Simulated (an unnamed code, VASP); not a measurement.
**As in two plane-wave programs**

Wanted: the spread between two codes on one cell, functional and k mesh. The cell is taken from a series of runs on this material, whose earlier steps may have relaxed or scaled it; both programs get it as it stands.

Calculated with the unnamed code; plane waves, with VASP 6.6.1 beside it; relaxation of cell and atoms at PBEsol.

### Step 1. The starting structure

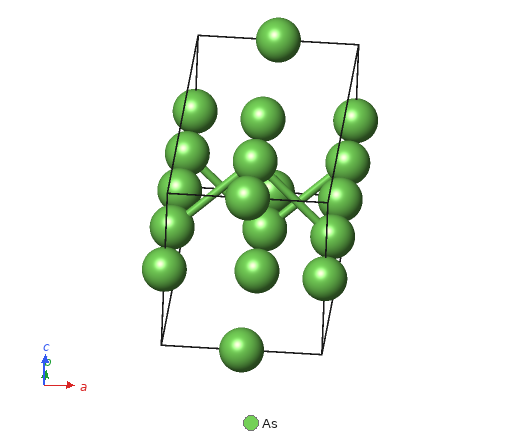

The cell as given, slightly off an axis (arsenic green). This picture shows the conventional cell, with its axes. Some periodic images of atoms are drawn too.

Structure file:

```cif
data_structure
_symmetry_space_group_name_H-M 'P 1'
_symmetry_Int_Tables_number 1
_cell_length_a 6.0240
_cell_length_b 6.0240
_cell_length_c 6.0240
_cell_angle_alpha 143.271
_cell_angle_beta 53.131
_cell_angle_gamma 142.988
_cell_volume 78.21
loop_
_atom_site_label
_atom_site_type_symbol
_atom_site_fract_x
_atom_site_fract_y
_atom_site_fract_z
_atom_site_occupancy
As1 As 0.23240 0.48240 0.75000 1
As2 As 0.76760 0.51760 0.25000 1
As3 As 0.00000 0.50000 0.50000 1
As4 As 0.50000 0.50000 0.00000 1
```

### Step 2. VASP: relaxation of cell and atoms, PBEsol

The relaxed volume is the usual yardstick between codes: its relative difference is about their pressure difference at one cell divided by the bulk modulus.

Lines of VASP's logs that name or quote its potential files are left out.

File INCAR:

```
SYSTEM = As
PREC = Accurate
ENCUT = 500
EDIFF = 1E-07
NELM = 120
ISMEAR = 1
SIGMA = 0.15
LREAL = .FALSE.
ALGO = Normal
GGA = PS
NBANDS = 16
LORBIT = 11
LWAVE = .FALSE.
LCHARG = .FALSE.
ISIF = 3
IBRION = 2
NSW = 80
EDIFFG = -0.005
LASPH = .TRUE.
GGA_COMPAT = .FALSE.
NELMIN = 4
KPAR = 2
```

File POSCAR:

```
As
1.0
   -1.8979190000      5.3880480000      1.9120400000
    1.8979190000     -5.3880480000      1.9120400000
    1.8979190000      5.3880480000     -1.9120400000
As
4
Direct
    0.2323968118      0.4823968118      0.7500000000
    0.7676031882      0.5176031882      0.2500000000
    0.0000000000      0.5000000000      0.5000000000
    0.5000000000      0.5000000000      0.0000000000
```

File KPOINTS:

```
Automatic mesh
0
Gamma
14 14 14
0 0 0
```

PAW data sets: As (PBE family, release 64).

Launch:

```bash
> mpirun -np 2 vasp_std
```

Numbers of over 12 decimals in the logs are rounded to 6 here.

What it wrote:

```text
[banner, memory and clock lines left out]
running    2 mpi-ranks, on    1 nodes
 distrk:  each k-point on    1 cores,    2 groups
 distr:  one band on    1 cores,    1 groups

 POSCAR found type information on POSCAR As
 POSCAR found :  1 types and       4 ions
|                                                                             |
|               ----> ADVICE to this user running VASP <----                  |
|                                                                             |
|     You enforced a specific xc type in the INCAR file but a different       |
|     [... a line on the potential file left out ...]
|     I HOPE YOU KNOW WHAT YOU ARE DOING!                                     |
|                                                                             |

 LDA part: xc-table for (Slater+PW92), standard interpolation
 POSCAR, INCAR and KPOINTS ok, starting setup
 FFT: planning ... GRIDC
 FFT: planning ... GRID_SOFT
 FFT: planning ... GRID
 WAVECAR not read
 entering main loop
       N       E                     dE             d eps       ncg     rms          rms(c)
DAV:   1     0.668416325478E+02    0.66842E+02   -0.81015E+03 13696   0.103E+03
DAV:   2    -0.161710099042E+02   -0.83013E+02   -0.80425E+02 19184   0.156E+02
DAV:   3    -0.201244452758E+02   -0.39534E+01   -0.39158E+01 17296   0.368E+01
DAV:   4    -0.201483805052E+02   -0.23935E-01   -0.23922E-01 16872   0.320E+00
DAV:   5    -0.201485143993E+02   -0.13389E-03   -0.13387E-03 17136   0.229E-01    0.445E+00
DAV:   6    -0.201380537043E+02    0.10461E-01   -0.13378E-03 16536   0.291E-01    0.263E+00
DAV:   7    -0.201317007185E+02    0.63530E-02   -0.35412E-03 16416   0.462E-01    0.934E-02
DAV:   8    -0.201317745572E+02   -0.73839E-04   -0.12608E-04 18000   0.756E-02    0.155E-02
DAV:   9    -0.201317795157E+02   -0.49585E-05   -0.64623E-06 16848   0.185E-02    0.359E-03
DAV:  10    -0.201317794024E+02    0.11328E-06   -0.78894E-07 17992   0.537E-03    0.120E-03
DAV:  11    -0.201317794959E+02   -0.93488E-07   -0.12240E-07 13000   0.214E-03
   1 F= -.20131779E+02 E0= -.20131307E+02  d E =-.201318E+02
[... from here on, the cycles between the ionic steps are left out ...]
   2 F= -.20132296E+02 E0= -.20131892E+02  d E =-.516775E-03
   3 F= -.20132398E+02 E0= -.20131969E+02  d E =-.618266E-03
   4 F= -.20132444E+02 E0= -.20132037E+02  d E =-.462173E-04
   5 F= -.20132445E+02 E0= -.20132042E+02  d E =-.473050E-04
   6 F= -.20132456E+02 E0= -.20132051E+02  d E =-.108403E-04
   7 F= -.20132478E+02 E0= -.20132069E+02  d E =-.331088E-04
   8 F= -.20132475E+02 E0= -.20132068E+02  d E =-.301683E-04
 curvature:   1.35 expect dE= 0.193E-04 dE for cont linesearch  0.372E-05
 ZBRENT: bracketing found
 ZBRENT: interpolating
 opt :   6.4722  next Energy=   -20.132485 (dE=-0.395E-04)
 bond charge predicted
       N       E                     dE             d eps       ncg     rms          rms(c)
DAV:   1    -0.201324797412E+02   -0.45725E-05   -0.28699E-03 14552   0.281E-01    0.217E-02
DAV:   2    -0.201324869289E+02   -0.71876E-05   -0.12215E-04 17520   0.621E-02    0.121E-02
DAV:   3    -0.201324851034E+02    0.18254E-05   -0.27180E-06 16696   0.924E-03    0.473E-03
DAV:   4    -0.201324849008E+02    0.20265E-06   -0.73026E-07 17776   0.465E-03    0.114E-03
DAV:   5    -0.201324848827E+02    0.18053E-07   -0.24291E-08  8528   0.950E-04
   9 F= -.20132485E+02 E0= -.20132075E+02  d E =-.398164E-04
 curvature:  -2.33 expect dE=-0.106E-04 dE for cont linesearch -0.744E-08
 trial: gam= 0.36537 g(F)=  0.140E-05 g(S)=  0.314E-05 ort = 0.210E-06 (trialstep = 0.207E+01)
 search vector abs. value=  0.654E-05
 reached required accuracy - stopping structural energy minimisation
```

Parts of OUTCAR (step 2):

```text
ion  position               nearest neighbor table
   1  0.232  0.482  0.750-   2 2.60   2 2.60   4 2.69   3 2.69   2 2.79   2 2.79
   2  0.768  0.518  0.250-   1 2.60   1 2.60   4 2.69   3 2.69   1 2.79   1 2.79
   3  0.000  0.500  0.500-   4 2.69   4 2.69   4 2.69   4 2.69   2 2.69   1 2.69
   4  0.500  0.500  0.000-   3 2.69   3 2.69   3 2.69   3 2.69   2 2.69   1 2.69

  LATTYP: Found a body centered orthorhombic cell.
 ALAT       =     3.7958380000
 B/A-ratio  =     1.0074402543
 C/A-ratio  =     2.8389241058

 Subroutine GETGRP returns: Found  8 space group operations
 (whereof  4 operations were pure point group operations)

The static configuration has the point symmetry C_2h.
 The point group associated with its full space group is D_2h.

 Found    428 irreducible k-points:

   k-points           NKPTS =    428   k-points in BZ     NKDIM =    428   number of bands    NBANDS=     16

   dimension x,y,z NGX =    48 NGY =   48 NGZ =   48
   dimension x,y,z NGXF=    96 NGYF=   96 NGZF=   96

   ENCUT  =  500.0 eV  36.75 Ry    6.06 a.u.  10.98 10.98 10.98*2*pi/ulx,y,z

   NELECT =      20.0000    total number of electrons

 k-points in reciprocal lattice and weights: Automatic mesh
   0.00000000  0.00000000  0.00000000       0.000
   0.07142857  0.00000000  0.00000000       0.001
   0.14285714  0.00000000  0.00000000       0.001
   0.21428571 -0.00000000  0.00000000       0.001
   0.28571429  0.00000000  0.00000000       0.001
   0.35714286  0.00000000 -0.00000000       0.001
   0.42857143 -0.00000000  0.00000000       0.001
   0.50000000  0.00000000  0.00000000       0.001
   0.00000000  0.07142857  0.00000000       0.001
[...]
-0.42857143 -0.42857143  0.42857143       0.001
   0.50000000  0.50000000  0.50000000       0.000

 average (electrostatic) potential at core
       1 -48.9678       2 -48.9678       3 -48.9628       4 -48.9628

 E-fermi :   5.9028

 k-point     1 :       0.0000    0.0000    0.0000
  band No.  band energies     occupation
    ...
      5      -1.1528      2.00000
      6       2.5307      2.00000
      7       2.5471      2.00000
      8       2.5911      2.00000
      9       2.6078      2.00000
     10       8.9448      0.00000
     11       8.9566      0.00000
     12       9.0297      0.00000
     13       9.4220      0.00000
     14      10.0190      0.00000
    ...

 k-point     2 :       0.0714    0.0000    0.0000
  band No.  band energies     occupation
    ...
      5      -1.0702      2.00000
      6       2.4885      2.00000
      7       2.5707      2.00000
      8       2.7616      2.00000
      9       2.8393      2.00000
     10       8.3501     -0.00000
     11       9.0692      0.00000
     12       9.3386      0.00000
     13       9.6422      0.00000
     14       9.6433      0.00000
    ...

 k-point     3 :       0.1429    0.0000    0.0000
  band No.  band energies     occupation
    ...
      5      -0.8295      2.00000
      6       2.5284      2.00000
      7       2.7785      2.00000
      8       3.0556      2.00000
      9       3.3155      2.00000
     10       7.5619     -0.00000
     11       8.8065     -0.00000
     12       8.8345     -0.00000
     13       9.4982      0.00000
     14       9.9361      0.00000
    ...

  Total       -0.0155874     -0.0018495     -0.0037830      0.0000000      0.0000000      0.0000000
  in kB       -0.3178671     -0.0377163     -0.0771451      0.0000000      0.0000000      0.0000000
  external PRESSURE =      -0.1442428 kB  Pullay stress =       0.0000000 kB

  energy-cutoff  :      500.00
  volume of cell :       78.57
      direct lattice vectors                 reciprocal lattice vectors
    -1.906010087  5.383556673  1.914181997     0.000000000  0.092875404  0.261208182
     1.906010087 -5.383556673  1.914181997     0.262328098  0.000000000  0.261208182
     1.906010087  5.383556673 -1.914181997     0.262328098  0.092875404  0.000000000

 POSITION                                       TOTAL-FORCE (eV/Angst)
 -----------------------------------------------------------------------------------
      1.90601      2.69178     -0.07045        -0.000000     -0.000000     -0.003804
      0.00000      2.69178      1.98463         0.000000      0.000000      0.003804
      1.90601      0.00000      0.00000         0.000000      0.000000      0.000000
      0.00000      0.00000      1.91418         0.000000      0.000000     -0.000000
 -----------------------------------------------------------------------------------
    total drift:                                0.000000     -0.000000     -0.000000

  FREE ENERGIE OF THE ION-ELECTRON SYSTEM (eV)
  ---------------------------------------------------
  free  energy   TOTEN  =       -20.1324848827 eV

  energy  without entropy=      -20.1312545076  energy(sigma->0) =      -20.13207476

 reached required accuracy - stopping structural energy minimisation

 total charge
# of ion       s       p       d       tot
------------------------------------------
    1        1.299   1.333   0.057   2.690
    2        1.299   1.333   0.057   2.690
    3        1.301   1.325   0.056   2.682
    4        1.301   1.325   0.056   2.682
--------------------------------------------------
tot          5.200   5.317   0.227  10.743

[... 3 further parts left out ...]
```

### Step 3. The unnamed code: relaxation of cell and atoms, PBEsol

The unnamed code runs on its default PAW (the set named soft_2) files.

The same cell, functional, mesh and smearing now go to the unnamed code, which takes its cutoff from its data sets.

File input.yaml:

```yaml
crystal:
  lattice:
    - [-1.8979190886, 5.3880477439, 1.9120396683]
    - [1.8979190886, -5.3880477439, 1.9120396683]
    - [1.8979190886, 5.3880477439, -1.9120396683]
  atoms:
    - { symbol: As, position: [0.2323966804, 0.4823966804, 0.75] }
    - { symbol: As, position: [0.7676033196, 0.5176033196, 0.25] }
    - { symbol: As, position: [0.0, 0.5, 0.5] }
    - { symbol: As, position: [0.5, 0.5, 0.0] }
kpoints:
  mp_grid: { grid: [14, 14, 14] }
hamiltonian:
  xc: pbesol
scf:
  occupations: { method: methfessel_paxton, width: 0.15 }
output:
  forces: true
  stress: true
  eigenvalues: true
relax:
  adjacent_minimum: "off"
  f_tol: 0.001
  max_steps: 60
  cell: { stress_tol: 0.01 }
```

Launch:

```bash
> dft run input.yaml --threads 4 --pin off --max-ram 7168MiB --backend cpu --events-out ev --progress --plain --runs-dir out
```

What it wrote:

```text
basis.fft_grid_basis auto: the FFT boxes are laid along the combinations [[1, 1, 0], [0, 1, 1], [0, 0, 1]] of the cell's own vectors, 3.824, 3.796 and 6.024 Å long. The dense box has 27×27×45 points. Along the cell's own vectors, as sized, it would have 45×45×45, 2.78 times as many. Of the 8 symmetry operations that the crystal satisfies within crystal.symmetry.tolerance (time reversal apart; of a slab, those that ke [...]
Engine: dft, aarch64-unknown-linux-gnu
Pseudopotentials: kind: paw
Pseudopotential: As, paw, valence charge 15, recommended cutoff 420 eV (normal), As.paw
Functional definition: PBEsol
  exchange = pbesol_x
  correlation = pbesol_c
Crystal: 4 atoms, lattice volume = 78.211 Å³
Basis set: ecut = 420 eV, 1535 PW (Γ), FFT grids on a1+a2, a2+a3, a3, exchange–correlation on 54×54×90 points (8 copies of the dense FFT grid, shifted against one another)
Bands: 36, of which v1, the nominal top of the filled ones, is band 30 counted from 1 (29 counted from 0)
Symmetry: 8 space group operations
Space group: Imma (ITA 74), of the structure as read, at distance tolerance 4.3e-5 Å
k-points: 428 of 2744
Non-local potential: As, projectors of the file, l = 0: 2, l = 1: 2, l = 2: 3, l = 3: 1
PAW form: soft (Blöchl's): semilocal exchange-correlation on the pseudo side does not see the compensation charge
PAW frozen core: As, regenerated for the run's functional, and the local potential with it (the file was generated under x = pbe(κ = 0.804, μ = 0.219515), c = pbe(β = 0.066725))
PAW one-centre angular grid: As, 590 points (default); XC on 64 Gauss nodes
Initial density: superposition of atomic densities (neutral atoms: chi_scale 0, normalization atom), corrected by the library's trained network
Initial wavefunctions: pseudopotential atomic-orbital guess
Functional: x = pbesol(κ = 0.804, μ = 0.123457), c = pbesol(β = 0.046)
SCF iter   1: F=—  HF=-19251.781043 eV  |F-HF|=—  |Δ(HF+E_count)|=         —  Δρ=1.33e-3  dr2=9.07e-4  ethr=1.77e-3  ⟨swp⟩=5.3  Hψ=55611  notcnv=0
preconditioner: auto → Kerker (q_TF=auto, 2.610 Å⁻¹)  [metal: Δε(μ)=0.006 eV  Ē_g=9.586 eV  σ=0.150 eV  W_gap=0.03  n_scr=32 (ndim 8)  ℏωp=18.8 eV  f_vac=0.001  D(μ)=2.02/eV (n_scr^D=10)]
SCF iter   2: F=—  HF=-19251.779289 eV  |F-HF|=—  |Δ(HF+E_count)|=   1.75e-3  S|Δr|=    0.00e0  Δρ=7.94e-4  dr2=3.63e-4  ethr=1.51e-6  ⟨swp⟩=2.0  Hψ=31694  notcnv=0
SCF iter   3: F=—  HF=-19251.779344 eV  |F-HF|=—  |Δ(HF+E_count)|=   5.52e-5  S|Δr|=    0.00e0  Δρ=4.23e-4  dr2=1.20e-4  ethr=6.06e-7  ⟨swp⟩=1.0  Hψ=14945  notcnv=0
SCF iter   4: F=—  HF=-19251.779365 eV  |F-HF|=—  |Δ(HF+E_count)|=   2.08e-5  S|Δr|=    0.00e0  Δρ=6.20e-5  dr2=2.72e-6  ethr=2.00e-7  ⟨swp⟩=2.0  Hψ=19239  notcnv=0
SCF iter   5: F=—  HF=-19251.779366 eV  |F-HF|=—  |Δ(HF+E_count)|=   1.19e-6  S|Δr|=    0.00e0  Δρ=1.23e-5  dr2=1.46e-7  ethr=4.53e-9  ⟨swp⟩=2.0  Hψ=26515  notcnv=0
SCF iter   6: F=-19251.779366 eV  HF=-19251.779366 eV  |F-HF|=6.29e-8  |Δ(HF+E_count)|=   5.59e-8  S|Δr|=    0.00e0  Δρ=5.09e-6  dr2=3.35e-8  ethr=1.67e-10  ⟨swp⟩=6.7  Hψ=63948  notcnv=0
SCF 1 converged in 6 iterations: F = -19251.779366 eV  dr2 = 3.35e-8
  greatest PAW one-centre occupation: 0.999 electrons in one spin orbital (limit 2), on the As atom at site 3 (counted from 0), in its partial waves of l = 2
relax step   1: F+E_penalty+E_count = -19251.77936626 eV  Δ(F+E_penalty+E_count) = +0.000e0 eV  max|allowed force component| = 1.729e-2 eV/Å  Δτ_max = 0.0000 Å  P = +0.035 GPa  Ω = 78.211 Å³  (6 SCF iters, dr2 threshold 1.00e-7 eV, accepted)
[...]
relax step   5: F+E_penalty+E_count = -19251.77993028 eV  Δ(F+E_penalty+E_count) = -4.643e-5 eV  max|allowed force component| = 3.415e-4 eV/Å  Δτ_max = 0.0046 Å  P = -0.006 GPa  Ω = 78.409 Å³  energy of the carried Pulay correction = -3.425e-5 eV  (6 SCF iters, dr2 threshold 1.31e-8 eV, accepted)
[...]
relax step   6: F+E_penalty+E_count = -19251.77993249 eV  Δ(F+E_penalty+E_count) = -2.202e-6 eV  max|allowed force component| = 5.187e-5 eV/Å  Δτ_max = 0.0003 Å  P = +0.000 GPa  Ω = 78.409 Å³  energy of the carried Pulay correction = -3.420e-5 eV  (5 SCF iters, dr2 threshold 6.66e-10 eV, accepted)
[...]
relax step   7: F+E_penalty+E_count = -19251.77996634 eV  Δ(F+E_penalty+E_count) = -3.385e-5 eV  max|allowed force component| = 4.588e-5 eV/Å  Δτ_max = 0.0000 Å  P = +0.000 GPa  Ω = 78.409 Å³  stress off target by 2.74e-3 GPa  SCF on the basis re-selected at this cell (its energy is not comparable with the rows above)  (6 SCF iters)
basis re-selected at this cell: Δ(F+E_penalty+E_count) = -3.385e-5 eV, ΔP = +0.000 GPa vs the last step (what re-selecting the basis moved, of the pressure what is left beyond the Pulay correction that the steps carried, after the strain that the cell walked since its last selection, with what the two solves' SCF thresholds leave and, on support functions, any second-order correction that the steps lacked; it is no m [...]
SCF converged after 6 iterations
Stability not checked: this state was not tested for a lower state beside it, because cold or Methfessel-Paxton smearing, or corrected tetrahedra, fill the levels in a way that the test cannot read (fill_not_monotonic; see scf.lower_state_search)
Free energy (F): -19251.779966 eV
Harris-Foulkes:  -19251.779966 eV  (|F-HF|=3.64e-12)
Internal energy: -19251.778578 eV  (E = F + TS)
E sigma→0 (E₀):  -19251.779619 eV
Entropy (-TS):   -0.001388 eV (-0.347 meV/atom)
Fermi energy:    11.731300 eV
--- Per-component energies (eV) ---
  E_band       = -860.008242
  E_kinetic    = 411.774775
  E_local      = -6183.985205  (includes V_loc(G=0)·N_el)
  E_nonlocal   = -2673.116607
  E_hartree    = 3488.404727
  E_xc         = -315.844571
  E_vxc        = -318.276737  (∫ρ·V_xc dr)
  E_paw        = -7170.377043  (= ΣΔE_a)
  E_vpaw       = 926.786045  (= ΣTr[D̂ρ^β])
  E_aug_tail   = 0.000029  (compensation charges beyond the density's cutoff)
  E_ewald      = -6812.500397
  E_core_change = 3.865715  (= ΣΔE_core)
  E_smearing   = -0.001388  (= −TS)
  E_closure    = 0.000000  (closes the sum)
  Σ components = -19251.779966   (vs F -19251.779966, Δ=0.00e0)
--- Forces (eV/Å), atoms counted from 1 ---
  atom   1  As     0.00000000     0.00000000    -0.00004588
  atom   2  As     0.00000000     0.00000000     0.00004588
  atom   3  As     0.00000000     0.00000000     0.00000000
  atom   4  As     0.00000000     0.00000000     0.00000000
  max |Σ_I F_I| component: 0.00e0 eV/Å
--- Stress (GPa, compression-positive) ---
       -0.001985       0.000000       0.000000
        0.000000       0.002744       0.000000
        0.000000       0.000000       0.000139
  P = ⅓ Tr σ = 0.0003 GPa (0.003 kbar)
--- Band table (eV; the first three rows and the last of 428) ---
  k-point 0: bands = [... 26 lower, 8.3503, 8.4107, 8.4542, 14.7561, 14.7880, 14.7903, 15.2619, 15.8466, ... 2 higher]
  k-point 1: bands = [... 26 lower, 8.3851, 8.5724, 8.6678, 14.1832, 14.8358, 15.1757, 15.4915, 15.5441, ... 2 higher]
  k-point 2: bands = [... 26 lower, 8.5699, 8.8711, 9.1119, 13.3997, 14.5463, 14.8282, 15.3359, 15.7262, ... 2 higher]
  k-point 427: bands = [... 26 lower, 9.2109, 9.2442, 9.8553, 9.8931, 9.9606, 13.9248, 16.6262, 16.7916, ... 2 higher]
--- Relaxed structure (6 steps of the walk, 6 accepted, 1 SCFs on fresh bases) ---
  F+E_penalty+E_count = -19251.77996634 eV   max|allowed force component| = 4.588e-5 eV/Å   (the final SCF, on the basis selected at the relaxed cell)
  cell:  # Å, volume = 78.4090 Å³
    - [-1.901868, 5.380021, 1.915764]
    - [1.901868, -5.380021, 1.915764]
    - [1.901868, 5.380021, -1.915764]
  atoms:
    - { symbol: As, position: [0.228531, 0.478531, 0.75] }
    - { symbol: As, position: [0.771469, 0.521469, 0.250000] }
    - { symbol: As, position: [0, 0.5, 0.5] }
    - { symbol: As, position: [0.500000, 0.500000, 0] }
```

Elapsed: 1.7 min, on 4 threads of Arm Neoverse V1, shared host; peak memory 1.1 GiB.

The column dr2 measures how far the density is from self-consistency, as an energy; F and HF (Harris–Foulkes) agree once it is small.

### Step 4. Differences

Known differences besides the PAW data sets themselves: the data sets differ in valence electrons: 60 a cell in the unnamed code, 20 in VASP; the data sets hold 60 valence electrons in the unnamed code (default PAW (the set named soft_2) files) and 20 in VASP; the cutoff is 420 eV in the unnamed code and 500 eV in VASP; the unnamed code makes its cores anew for this functional, VASP keeps those of its PBE data sets; the unnamed code adds a Pulay correction to the stress that steers its cell, VASP none. Total energies have different zeros and are not compared.

The two programs side by side:

```csv
quantity,unnamed code,VASP,difference
volume (Å³),78.41,78.57,-0.20 %
"edge a after relaxation, in the typed setting (Å)",6.019,6.023,-0.07 %
```

### Step 5. What came out

| Property | Result |
| --- | --- |
| difference in volume (relaxation of cell and atoms, PBEsol) | -0.20 % |

In words: The difference in volume is -0.20 % (relaxation of cell and atoms, PBEsol), within the 1.2 % picked in this series as the mark of a large difference, as far as the stopping tolerances let one tell. How closely two codes agree says nothing of how well the functional describes the real material.

[Lines on the potential files, build, host, timing and source positions are cut from VASP's logs without a mark.]

[Logs are printed without paths, hosts, clocks, repeated set-up lines and the standing remarks that a program may print on its own settings, such as how far it seeks lower states.]

[Hosts, paths, dates, database ids (printed as entryN), source tags and the programs' standing remarks are cut or masked in the printed files.]
